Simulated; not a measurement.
# GaH₇SSi₂: a spread of methods and bases, part 2 of 2

Gaussian basis; the settings change from run to run. Earlier steps stand in the parts before.

## (7) wB97M-V/def2-SVPD

Set apart from the defaults: unrestricted orbitals, high accuracy.

Input file in.yaml:

```yaml
crystal:
  periodic: [false, false, false]
  atoms:
    - {symbol: Si, position_ang: [0.274349, 2.442385, -1.242150]}
    - {symbol: S, position_ang: [-1.095362, 1.088969, -0.313400]}
    - {symbol: Ga, position_ang: [0.315442, -0.537142, 0.189913]}
    - {symbol: Si, position_ang: [-0.620176, -2.443081, 1.315701]}
    - {symbol: H, position_ang: [-0.504513, 3.635481, -1.658954]}
    - {symbol: H, position_ang: [1.340733, 2.859430, -0.296394]}
    - {symbol: H, position_ang: [0.908216, 1.828963, -2.436834]}
    - {symbol: H, position_ang: [1.806509, -0.292819, -0.236208]}
    - {symbol: H, position_ang: [0.048724, -2.631585, 2.632770]}
    - {symbol: H, position_ang: [-0.393746, -3.672603, 0.506758]}
    - {symbol: H, position_ang: [-2.080176, -2.278007, 1.538797]}
basis:
  gaussian: {orbitals: def2-SVPD}
magnetization: {spin_polarized: true, initial_magnetization: 0}
hamiltonian: {xc: {name: wB97M-V}}
accuracy: high
```

The run is started by

```bash
dft run in.yaml --threads 4 --pin off --events-out ev --progress --plain --max-ram 10444MiB
```

The program printed, cut to the lines that bear on the results:

```text
Functional definition: wB97M-V
  name "wB97M-V"
  cite "Mardirossian & Head-Gordon, J. Chem. Phys. 144, 214110 (2016) doi:10.1063/1.4952647"
  cite "Becke, J. Chem. Phys. 107, 8554 (1997) doi:10.1063/1.475007"
  cite "Vydrov & Van Voorhis, J. Chem. Phys. 133, 244103 (2010) doi:10.1063/1.3521275"
  # Of w^i u^j: cxij and so on, Table III.
[...]
  gx(w, u) = 1 - cx + cx01*u + cx10*w
  gss(w, u) = css00 + css04*u^4 + css10*w + css20*w^2 + css43*w^4*u^3
  gos(w, u) = cos00 + cos10*w + (cos20 + cos21*u)*w^2 + (cos60 + cos61*u)*w^6
[...]
      + integral(e_c_pw_mod_opposite_spin*gos(b97_w_opposite, b97_u_opposite)) + vv10(b, c)
3297 factors; integrals over basis functions are off by at most 7.0e-9 eV
744 factors; integrals over basis functions are off by at most 1.8e-9 eV
[...]
mean field -79064.02371382 eV, -2905.5492799629 hartree, gradient 3.6e-8 eV, S^2 0.000000; 0 other end points of the search recorded, 0 dependent functions left out
reference -79064.02372091 eV, -2905.5492802233 hartree; 41, 41 occupied and 128, 128 virtual orbitals, 3297 factors
Total energy: -79064.02372091 eV, -2905.5492802233 hartree
```

Run time: 78 s. Hardware: 4 threads of Arm Neoverse V2, shared host; peak memory 2.6 GiB.

⟨S²⟩ 0.000.

## (8) HSE06/def2-mTZVP

in.yaml: that of step 7 with these lines changed.

```diff
@@ -15,5 +15,4 @@
 basis:
-  gaussian: {orbitals: def2-SVPD}
-magnetization: {spin_polarized: true, initial_magnetization: 0}
-hamiltonian: {xc: {name: wB97M-V}}
-accuracy: high
+  gaussian: {orbitals: def2-mTZVP}
+hamiltonian: {xc: {name: HSE06}}
+output: {forces: true}
```

Same command.

The program printed, cut to the lines that bear on the results:

```text
Functional definition: HSE06
  name "HSE06"
  cite "Heyd, Scuseria & Ernzerhof, J. Chem. Phys. 118, 8207 (2003) doi:10.1063/1.1564060"
  cite "Krukau, Vydrov, Izmaylov & Scuseria, J. Chem. Phys. 125, 224106 (2006) doi:10.1063/1.2404663"
  cite "Heyd & Scuseria, J. Chem. Phys. 120, 7274 (2004) doi:10.1063/1.1668634"
  cite "Ernzerhof & Perdew, J. Chem. Phys. 109, 3313 (1998) doi:10.1063/1.476928"
  cite "Perdew, Burke & Ernzerhof, Phys. Rev. Lett. 77, 3865 (1996) doi:10.1103/PhysRevLett.77.3865"
  parent pbe
[...]
  # The whole range is PBE's own exchange, as in plane waves. The composition of these papers is wPBEh.
[...]
1142 factors; integrals over basis functions are off by at most 7.2e-4 eV
151 factors; integrals over basis functions are off by at most 5.5e-7 eV
[...]
Atom 1 at    -1.095362     1.088969    -0.313400 Å, force    -0.134075    -0.033429     0.044473 eV/Å
Atom 2 at     0.315442    -0.537142     0.189913 Å, force    -0.022430    -0.087896     0.047569 eV/Å
Atom 3 at    -0.620176    -2.443081     1.315701 Å, force     0.014541     0.019022    -0.011997 eV/Å
Atom 4 at    -0.504513     3.635481    -1.658954 Å, force     0.006888     0.012432    -0.007545 eV/Å
Atom 5 at     1.340733     2.859430    -0.296394 Å, force     0.019895     0.017162    -0.004540 eV/Å
Atom 6 at     0.908216     1.828963    -2.436834 Å, force     0.017746     0.010509    -0.017589 eV/Å
Atom 7 at     1.806509    -0.292819    -0.236208 Å, force     0.062693     0.007318    -0.015978 eV/Å
Atom 8 at     0.048724    -2.631585     2.632770 Å, force     0.007041    -0.015539     0.028582 eV/Å
Atom 9 at    -0.393746    -3.672603     0.506758 Å, force     0.000263    -0.033187    -0.007335 eV/Å
Atom 10 at    -2.080176    -2.278007     1.538797 Å, force    -0.025896    -0.008058     0.009149 eV/Å
Dipole moment:     0.242888    -0.108687     0.003436 e Å
```

Run time: 2 s. Hardware: 4 threads of Arm Neoverse V2, shared host; peak memory 0.31 GiB.

Largest force 0.145 eV/Å, dipole 1.28 D.

## (9) revPBE0/cc-pVDZ

Options: D3(BJ) dispersion.

in.yaml: that of step 8 with these lines changed.

```diff
@@ -15,4 +15,4 @@
 basis:
-  gaussian: {orbitals: def2-mTZVP}
-hamiltonian: {xc: {name: HSE06}}
+  gaussian: {orbitals: cc-pVDZ}
+hamiltonian: {xc: {name: revPBE0}, dispersion: d3bj}
 output: {forces: true}
```

Launched as before.

The program printed, cut to the lines that bear on the results:

```text
Functional definition: revPBE0
  name "revPBE0"
  cite "Zhang & Yang, Phys. Rev. Lett. 80, 890 (1998) doi:10.1103/PhysRevLett.80.890"
  cite "Adamo & Barone, J. Chem. Phys. 110, 6158 (1999) doi:10.1063/1.478522"
  cite "Perdew, Burke & Ernzerhof, Phys. Rev. Lett. 77, 3865 (1996) doi:10.1103/PhysRevLett.77.3865"
[...]
1180 factors; integrals over basis functions are off by at most 1.2e-3 eV
[...]
mean field -79074.67922524 eV, -2905.9408627850 hartree, gradient 3.2e-5 eV, S^2 0.000000; 0 other end points of the search recorded, 0 dependent functions left out
[...]
reference -79074.67927066 eV, -2905.9408644540 hartree; 41, 41 occupied and 75, 75 virtual orbitals, 1180 factors
Total energy: -79075.24888636 eV, -2905.9617974449 hartree
Atom 0 at     0.274349     2.442385    -1.242150 Å, force     0.160265     0.167214    -0.113237 eV/Å
Atom 1 at    -1.095362     1.088969    -0.313400 Å, force    -0.432343    -0.124698     0.148438 eV/Å
Atom 2 at     0.315442    -0.537142     0.189913 Å, force     0.121155    -0.148447     0.047772 eV/Å
Atom 3 at    -0.620176    -2.443081     1.315701 Å, force     0.046434     0.129703    -0.072963 eV/Å
Atom 4 at    -0.504513     3.635481    -1.658954 Å, force    -0.131467     0.189075    -0.064580 eV/Å
Atom 5 at     1.340733     2.859430    -0.296394 Å, force     0.165998     0.062062     0.155620 eV/Å
Atom 6 at     0.908216     1.828963    -2.436834 Å, force     0.096772    -0.104422    -0.189479 eV/Å
Atom 7 at     1.806509    -0.292819    -0.236208 Å, force     0.050435     0.015715    -0.017595 eV/Å
Atom 8 at     0.048724    -2.631585     2.632770 Å, force     0.107621    -0.028094     0.202678 eV/Å
Atom 9 at    -0.393746    -3.672603     0.506758 Å, force     0.039570    -0.189939    -0.127624 eV/Å
Atom 10 at    -2.080176    -2.278007     1.538797 Å, force    -0.224439     0.031831     0.030968 eV/Å
Dipole moment:     0.216649    -0.118097     0.013237 e Å
```

It took 2 s on 4 threads of Arm Neoverse V2, shared host; peak memory 0.29 GiB.

Largest force 0.474 eV/Å, dipole 1.19 D.

## (10) wB97M-V/def2-TZVPP

This run has relativity set to none.

in.yaml: that of step 9 with these lines changed.

```diff
@@ -15,4 +15,4 @@
 basis:
-  gaussian: {orbitals: cc-pVDZ}
-hamiltonian: {xc: {name: revPBE0}, dispersion: d3bj}
+  gaussian: {orbitals: def2-TZVPP}
+hamiltonian: {xc: {name: wB97M-V}, pseudopotentials: {relativity: none}}
 output: {forces: true}
```

Same command.

The program printed, cut to the lines that bear on the results:

```text
Functional definition: wB97M-V
  name "wB97M-V"
  cite "Mardirossian & Head-Gordon, J. Chem. Phys. 144, 214110 (2016) doi:10.1063/1.4952647"
  cite "Becke, J. Chem. Phys. 107, 8554 (1997) doi:10.1063/1.475007"
  cite "Vydrov & Van Voorhis, J. Chem. Phys. 133, 244103 (2010) doi:10.1063/1.3521275"
  # Of w^i u^j: cxij and so on, Table III.
[...]
  gx(w, u) = 1 - cx + cx01*u + cx10*w
  gss(w, u) = css00 + css04*u^4 + css10*w + css20*w^2 + css43*w^4*u^3
  gos(w, u) = cos00 + cos10*w + (cos20 + cos21*u)*w^2 + (cos60 + cos61*u)*w^6
[...]
      + integral(e_c_pw_mod_opposite_spin*gos(b97_w_opposite, b97_u_opposite)) + vv10(b, c)
1689 factors; their error is unknown
376 factors; integrals over basis functions are off by at most 1.1e-5 eV
[...]
Atom 1 at    -1.095362     1.088969    -0.313400 Å, force     0.002657    -0.010549     0.005921 eV/Å
Atom 2 at     0.315442    -0.537142     0.189913 Å, force     0.064027    -0.060762     0.017135 eV/Å
Atom 3 at    -0.620176    -2.443081     1.315701 Å, force    -0.016819    -0.076275     0.041282 eV/Å
Atom 4 at    -0.504513     3.635481    -1.658954 Å, force     0.098016    -0.143635     0.049171 eV/Å
Atom 5 at     1.340733     2.859430    -0.296394 Å, force    -0.123536    -0.055407    -0.111244 eV/Å
Atom 6 at     0.908216     1.828963    -2.436834 Å, force    -0.071593     0.067165     0.143981 eV/Å
Atom 7 at     1.806509    -0.292819    -0.236208 Å, force    -0.120902    -0.013358     0.031847 eV/Å
Atom 8 at     0.048724    -2.631585     2.632770 Å, force    -0.080062     0.024711    -0.157156 eV/Å
Atom 9 at    -0.393746    -3.672603     0.506758 Å, force    -0.027105     0.147716     0.094006 eV/Å
Atom 10 at    -2.080176    -2.278007     1.538797 Å, force     0.173719    -0.012307    -0.030313 eV/Å
Dipole moment:     0.182557    -0.145102     0.033183 e Å
```

It took 13 s on 4 threads of Arm Neoverse V2, shared host; peak memory 1.2 GiB.

Largest force 0.187 eV/Å, dipole 1.13 D.

## (11) All runs side by side

```
               level  charge  multiplicity               geometry  functions  energy (eV)     time
    HSE06/cc-pVTZ-DK       0             1                relaxed        243   -79647.407    3.5 s
LC-wPBE/ANO-RCC-VTZP       0             1                relaxed        243   -79652.255  3.9 min
  revPBE/aug-cc-pVDZ       0             1                 scaled        180   -79067.397    2.9 s
        BHLYP/STO-3G       0             3                relaxed         52   -78168.120     14 s
          PBE0/6-31G       0             3  relaxed, point charge         82   -79049.628    4.9 s
   wB97M-V/def2-SVPD       0             1                relaxed        169   -79064.024     78 s
    HSE06/def2-mTZVP       0             1                relaxed        123   -79066.086      2 s
     revPBE0/cc-pVDZ       0             1                relaxed        116   -79075.249      2 s
  wB97M-V/def2-TZVPP       0             1                relaxed        272   -79079.785     13 s
```

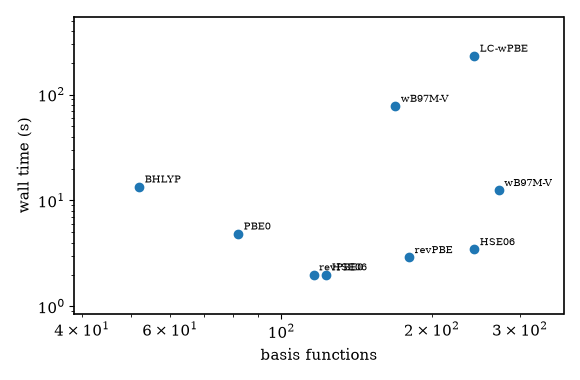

Wall time against the number of basis functions (shared host).

## (12) Outcome

What follows sums up all 2 parts.

| quantity | value |
| --- | --- |
| runs | 9 |
| quickest | HSE06/def2-mTZVP, 2 s |
| slowest | LC-wPBE/ANO-RCC-VTZP, 3.9 min |
| spread of total energies, same state and geometry | 588.2 eV |
| dipole, same state and geometry | 1.13 to 1.32 D |

Run time spans a factor of 116, from HSE06/def2-mTZVP to LC-wPBE/ANO-RCC-VTZP. The jobs differ in tasks and options as well as level. Total energies at one charge and spin differ by 588 eV between levels, so only differences within one level mean anything. Some of these runs are scalar-relativistic and others not, which shifts the totals of all-electron atoms past neon by several eV an atom and more; core potentials, where a basis has them, take the core out of the total altogether. At the PBE0-D4/def2-TZVP geometry and in the same state, the sound runs without point charges leave forces up to 0.47 eV/Å (revPBE0/cc-pVDZ), against 2.9 eV/Å where the atoms were moved. At that geometry and state the dipole changes by 17 % between the lowest and highest value.
